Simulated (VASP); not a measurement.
# In2O3: dielectric calculation (part 1 of 2)

The run: dielectric calculation of In2O3 (R-3c, 10 atoms in the cell). Method and program: Kohn-Sham DFT of a periodic cell, PBE, VASP PAW PBE potentials, recommended, no spin polarisation (VASP 6.6.1).

The structure derives from an entry of the Crystallography Open Database. It belongs to a series of runs on one base structure; here: grid = ENCUT=250 k=3x3x3 EDIFF=1e-08 PREC=Accurate LREAL=False SIGMA=0.01.

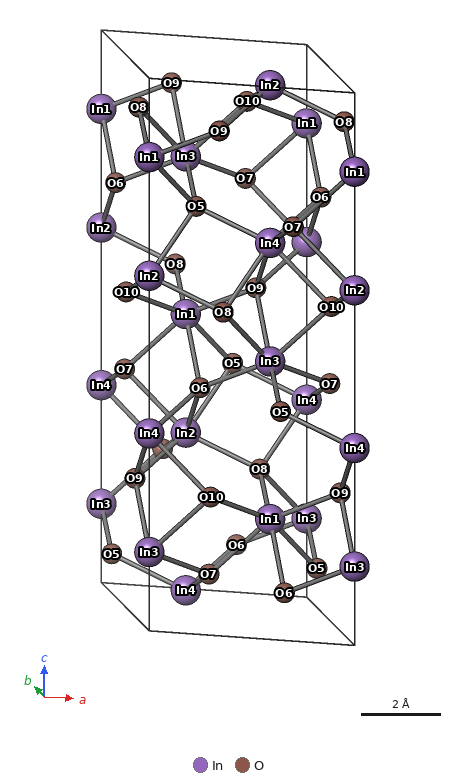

The input geometry (ball-and-stick view of the cell 3 times as large as that of the calculation, set on its symmetry axes, seen slightly off an axis; atoms are numbered from 1 in the order of the input).

**INCAR**
```
PREC = Accurate
ENCUT = 250
EDIFF = 1E-8
ISMEAR = 0
SIGMA = 0.01
LREAL = False
LASPH = True
NELM = 100
ALGO = Normal
ISIF = 2
LWAVE = False
LCHARG = False
GGA = PE
LEPSILON = True
```

**KPOINTS**
```
Automatic mesh
0
Gamma
  3 3 3
```

**POSCAR**
```
In2O3
1.0
    2.7435000000      1.5839604635      4.8366666667
   -2.7435000000      1.5839604635      4.8366666667
    0.0000000000     -3.1679209270      4.8366666667
In O
4 6
Direct
    0.8573100000      0.8573100000      0.8573100000
    0.6426900000      0.6426900000      0.6426900000
    0.1426900000      0.1426900000      0.1426900000
    0.3573100000      0.3573100000      0.3573100000
    0.0480000000      0.7500000000      0.4520000000
    0.7500000000      0.4520000000      0.0480000000
    0.4520000000      0.0480000000      0.7500000000
    0.9520000000      0.2500000000      0.5480000000
    0.2500000000      0.5480000000      0.9520000000
    0.5480000000      0.9520000000      0.2500000000
```

Hardware: 1 thread of Intel Xeon (Sapphire Rapids), 64 GiB of memory available, shared host.

Launched with:
```bash
cat potpaw_PBE.64/In_d/POTCAR potpaw_PBE.64/O/POTCAR > POTCAR
mpirun -np 1 vasp_std > vasp.out
```

**OSZICAR**
```
N       E                     dE             d eps       ncg     rms          rms(c)
DAV:   1     0.901150946645E+03    0.90115E+03   -0.27702E+04   632   0.144E+03
DAV:   2     0.769940998749E+02   -0.82416E+03   -0.79868E+03   684   0.451E+02
DAV:   3    -0.558548568932E+02   -0.13285E+03   -0.13093E+03   700   0.198E+02
DAV:   4    -0.629327710339E+02   -0.70779E+01   -0.69937E+01   784   0.475E+01
DAV:   5    -0.631876028069E+02   -0.25483E+00   -0.25357E+00   784   0.764E+00    0.197E+01
DAV:   6    -0.576198132776E+02    0.55678E+01   -0.14830E+01   888   0.394E+01    0.140E+01
DAV:   7    -0.573336473327E+02    0.28617E+00   -0.15476E+00   800   0.607E+00    0.466E+00
DAV:   8    -0.572294855951E+02    0.10416E+00   -0.10991E-01   848   0.244E+00    0.226E+00
DAV:   9    -0.572092945517E+02    0.20191E-01   -0.30915E-02   872   0.182E+00    0.415E-01
DAV:  10    -0.572102155763E+02   -0.92102E-03   -0.44079E-03   856   0.534E-01    0.242E-01
[... 143 further cycles ...]
RMM:   8    -0.180843842717E+01    0.14614E-04   -0.39022E-05  1137   0.193E-02    0.217E-02
RMM:   9    -0.180846720842E+01   -0.28781E-04   -0.10252E-05  1116   0.729E-03    0.818E-03
RMM:  10    -0.180833984508E+01    0.12736E-03   -0.24378E-05  1057   0.447E-03    0.367E-03
RMM:  11    -0.180831550033E+01    0.24345E-04   -0.42800E-06  1158   0.248E-03    0.390E-04
RMM:  12    -0.180830898168E+01    0.65187E-05   -0.56228E-06  1140   0.187E-03    0.139E-04
RMM:  13    -0.180830706154E+01    0.19201E-05   -0.75327E-06  1202   0.157E-03    0.854E-05
RMM:  14    -0.180830697126E+01    0.90278E-07   -0.18957E-06  1072   0.142E-03    0.563E-05
RMM:  15    -0.180830744416E+01   -0.47289E-06   -0.42152E-06   981   0.137E-03    0.706E-05
RMM:  16    -0.180830852153E+01   -0.10774E-05   -0.44232E-06  1043   0.136E-03    0.409E-05
RMM:  17    -0.180830839735E+01    0.12418E-06    0.48790E-06   976   0.135E-03    0.980E-06
```

**Parts of OUTCAR**
```
PREC = Accurate
   ENCUT = 250
   EDIFF = 1E-8
   ISMEAR = 0
   LREAL = False
   LASPH = True
   NELM = 100
   ISIF = 2
   GGA = PE
   LEPSILON = True

 Found      6 irreducible k-points:

 Following reciprocal coordinates:
            Coordinates               Weight
  0.000000  0.000000  0.000000      1.000000
  0.333333 -0.000000  0.000000      6.000000
  0.333333  0.333333  0.000000      6.000000
 -0.333333  0.333333  0.000000      6.000000
  0.333333  0.333333  0.333333      2.000000
 -0.333333  0.333333  0.333333      6.000000
   k-points           NKPTS =      6   k-points in BZ     NKDIM =      6   number of bands    NBANDS=     52
   number of dos      NEDOS =    301   number of ions     NIONS =     10
   total plane-waves  NPLWV =  27000
   dimension x,y,z NGX =    30 NGY =   30 NGZ =   30
   dimension x,y,z NGXF=    60 NGYF=   60 NGZF=   60
   ions per type =               4   6
   NGX,Y,Z   is equivalent  to a cutoff of   8.63,  8.63,  8.63 a.u.
   NGXF,Y,Z  is equivalent  to a cutoff of  17.25, 17.25, 17.25 a.u.
 SYSTEM =  unknown system
   PREC   = accura    normal or accurate (medium, high low for compatibility)
   ISTART =      0    job   : 0-new  1-cont  2-samecut
   ICHARG =      2    charge: 1-file 2-atom 10-const
   ISPIN  =      1    spin polarized calculation?
   LNONCOLLINEAR =      F non collinear calculations
   LSORBIT =      F    spin-orbit coupling
   LASPH  =      T    aspherical Exc in radial PAW
   ENCUT  =  250.0 eV  18.37 Ry    4.29 a.u.   7.45  7.45  7.45*2*pi/ulx,y,z
   NELM   =    100;   NELMIN=  2; NELMDL= -5     # of ELM steps
   EDIFF  = 0.1E-07   stopping-criterion for ELM
   LREAL  =      F    real-space projection
   EDIFFG = 0.1E-06   stopping-criterion for IOM
   NSW    =      0    number of steps for IOM
   IBRION =     -1    ionic relax: 0-MD 1-quasi-New 2-CG
   NFREE  =      0    steps in history (QN), initial steepest desc. (CG)
   ISIF   =      2    stress and relaxation
   ISYM   =      2    0-nonsym 1-usesym 2-fastsym
   POTIM  = 0.5000    time-step for ionic-motion
   TEBEG  =    0.0;   TEEND  =   0.0 temperature during run
   PSTRESS=    0.0 pullay stress
   NELECT =      88.0000    total number of electrons
   NUPDOWN=      -1.0000    fix difference up-down
   EMIN   =  10.00;   EMAX   =-10.00  energy-range for DOS
   EFERMI =   0.00;   METHOD = LEGACY
   ISMEAR =     0;   SIGMA  =   0.01  broadening in eV -4-tet -1-fermi 0-gaus
   EFERMI_NEDOS =   21; number of points for ismear=-14 and -15
   IALGO  =     38    algorithm
   IMIX   =      4    mixing-type and parameters
     AMIX     =   0.40;   BMIX     =  1.00
     AMIX_MAG =   1.60;   BMIX_MAG =  1.00
  volume/ion in A,a.u.               =      12.61        85.10
  Fermi-wavevector in a.u.,A,eV,Ry     =   1.452068  2.744010 28.687886  2.108500
  Thomas-Fermi vector in A             =   2.569492
   LORBIT       =      0    0 simple, 1 ext, 2 COOP (PROOUT), +10 PAW based schemes
   GGA     = PE    functional components
   LHFCALC =     F    Hartree Fock is set to
   AEXX    =    0.0000 exact exchange contribution
   IVDW    =     0    specifies the selected vdW correction
   LEPSILON=     T    determine dielectric tensor
   LRPA    =     F    only Hartree local field effects (RPA)
 non-spin polarized calculation
 Gauss-broadening in eV      SIGMA  =   0.01
  energy-cutoff  :      250.00
  volume of cell :      126.11
 maximum number of plane-waves:      1145
 NGX is ok and might be reduce to    30
   NGX = 15   NGY = 15   NGZ = 15

--------------------------------------- Ionic step        1  -------------------------------------------

 number of electron      87.9999842 magnetization

 E-fermi :   5.7032     XC(G=0): -11.2279     alpha+bet :-14.2839

 val. band max:        5.5872179156   @ k =   0.3333  -0.0000   0.0000
 cond. band min:       6.7318588739   @ k =   0.0000   0.0000   0.0000
 fundamental gap:      1.1446409583
 Fermi energy:         5.7031618714

 k-point     1 :       0.0000    0.0000    0.0000
  band No.  band energies     occupation
      1     -12.4248      2.00000
      2     -11.5397      2.00000
      3     -11.5397      2.00000
      4     -11.3638      2.00000
      5     -11.3638      2.00000
      6     -11.2814      2.00000
      7      -6.6381      2.00000
      8      -6.6381      2.00000
      9      -6.4818      2.00000
     10      -6.4818      2.00000
     11      -6.4703      2.00000
     12      -6.3460      2.00000
     13      -6.3113      2.00000
     14      -6.3113      2.00000
     15      -6.2660      2.00000
     16      -6.2660      2.00000
     17      -6.2094      2.00000
     18      -6.2094      2.00000
     19      -6.1325      2.00000
     20      -6.0859      2.00000
     21      -6.0859      2.00000
     22      -6.0842      2.00000
     23      -5.8353      2.00000
     24      -5.8353      2.00000
     25      -5.1733      2.00000
     26      -5.1733      2.00000
     27      -0.0859      2.00000
     28       0.2667      2.00000
     29       1.4967      2.00000
     30       1.4967      2.00000
     31       2.2647      2.00000
     32       2.5065      2.00000
     33       2.8685      2.00000
     34       2.8685      2.00000
     35       3.0505      2.00000
     36       4.7373      2.00000
     37       4.7373      2.00000
     38       5.0831      2.00000
     39       5.1886      2.00000
     40       5.1886      2.00000
     41       5.3267      2.00000
     42       5.3267      2.00000
     43       5.5171      2.00000
     44       5.5171      2.00000
     45       6.7319      0.00000
     46      11.2096      0.00000
     47      12.0057      0.00000
     48      13.1198      0.00000
     49      14.8377      0.00000
     50      14.8377      0.00000
     51      14.9407      0.00000
     52      15.3293      0.00000

 k-point     2 :       0.3333   -0.0000    0.0000
  band No.  band energies     occupation
      1     -12.1482      2.00000
      2     -11.6089      2.00000
      3     -11.5092      2.00000
      4     -11.4925      2.00000
      5     -11.4163      2.00000
      6     -11.3641      2.00000
      7      -6.5927      2.00000
      8      -6.5534      2.00000
      9      -6.4968      2.00000
     10      -6.4747      2.00000
     11      -6.4275      2.00000
     12      -6.3782      2.00000
     13      -6.3374      2.00000
     14      -6.3184      2.00000
     15      -6.2798      2.00000
     16      -6.2751      2.00000
     17      -6.2256      2.00000
     18      -6.1977      2.00000
     19      -6.1539      2.00000
     20      -6.0942      2.00000
     21      -6.0793      2.00000
     22      -5.9433      2.00000
     23      -5.8477      2.00000
     24      -5.7786      2.00000
     25      -5.5056      2.00000
     26      -5.3392      2.00000
     27       0.2821      2.00000
     28       0.4834      2.00000
     29       0.7488      2.00000
     30       1.8941      2.00000
     31       2.4309      2.00000
     32       2.8201      2.00000
     33       3.0336      2.00000
     34       3.4739      2.00000
     35       3.8332      2.00000
     36       4.0503      2.00000
     37       4.2777      2.00000
     38       4.3481      2.00000
     39       4.8759      2.00000
     40       4.9183      2.00000
     41       4.9361      2.00000
     42       5.0468      2.00000
     43       5.4913      2.00000
     44       5.5872      2.00000
     45       9.1147      0.00000
     46      11.5743      0.00000
     47      11.7252      0.00000
     48      12.0460      0.00000
     49      13.4742      0.00000
     50      14.1321      0.00000
     51      15.0848      0.00000
     52      15.9124      0.00000

 k-point     3 :       0.3333    0.3333    0.0000
  band No.  band energies     occupation
      1     -12.1150      2.00000
      2     -11.6551      2.00000
      3     -11.5307      2.00000
      4     -11.4622      2.00000
      5     -11.4142      2.00000
      6     -11.3082      2.00000
      7      -6.6108      2.00000
      8      -6.5323      2.00000
      9      -6.5280      2.00000
     10      -6.4761      2.00000
     11      -6.4716      2.00000
     12      -6.3931      2.00000
     13      -6.3817      2.00000
     14      -6.3785      2.00000
     15      -6.2983      2.00000
     16      -6.2175      2.00000
     17      -6.2073      2.00000
     18      -6.1829      2.00000
     19      -6.1291      2.00000
     20      -6.1053      2.00000
     21      -6.0931      2.00000
     22      -5.9950      2.00000
     23      -5.9255      2.00000
     24      -5.7575      2.00000
     25      -5.6210      2.00000
     26      -5.0971      2.00000
     27       0.3118      2.00000
     28       0.7330      2.00000
     29       1.3119      2.00000
     30       2.1402      2.00000
     31       2.2937      2.00000
     32       2.6683      2.00000
     33       2.7448      2.00000
     34       3.2617      2.00000
     35       3.4608      2.00000
     36       3.7659      2.00000
     37       4.3532      2.00000
     38       4.4832      2.00000
     39       4.8016      2.00000
     40       5.0820      2.00000
     41       5.1092      2.00000
     42       5.1503      2.00000
     43       5.3124      2.00000
     44       5.5557      2.00000
     45       9.5752      0.00000
     46      11.6660      0.00000
     47      11.9981      0.00000
     48      12.5651      0.00000
     49      13.4417      0.00000
     50      13.5200      0.00000
     51      14.4097      0.00000
     52      16.0522      0.00000

 k-point     4 :      -0.3333    0.3333    0.0000
  band No.  band energies     occupation
      1     -11.8698      2.00000
      2     -11.8487      2.00000
      3     -11.5697      2.00000
      4     -11.4656      2.00000
      5     -11.4291      2.00000
      6     -11.3489      2.00000
      7      -6.5863      2.00000
      8      -6.5662      2.00000
      9      -6.5047      2.00000
     10      -6.4683      2.00000
     11      -6.4537      2.00000
     12      -6.4117      2.00000
     13      -6.4039      2.00000
     14      -6.3746      2.00000
     15      -6.2701      2.00000
     16      -6.2542      2.00000
     17      -6.2330      2.00000
     18      -6.1940      2.00000
     19      -6.0728      2.00000
     20      -6.0507      2.00000
     21      -6.0455      2.00000
     22      -6.0232      2.00000
     23      -5.9993      2.00000
     24      -5.7285      2.00000
     25      -5.5250      2.00000
     26      -5.3577      2.00000
     27       0.7764      2.00000
     28       0.8847      2.00000
     29       1.1918      2.00000
     30       1.2495      2.00000
     31       2.4775      2.00000
     32       2.6028      2.00000
     33       2.8285      2.00000
     34       3.4543      2.00000
     35       3.5580      2.00000
     36       3.7847      2.00000
     37       4.0451      2.00000
     38       4.4122      2.00000
     39       4.8307      2.00000
     40       4.9688      2.00000
     41       5.1030      2.00000
     42       5.2959      2.00000
     43       5.4299      2.00000
     44       5.4849      2.00000
```
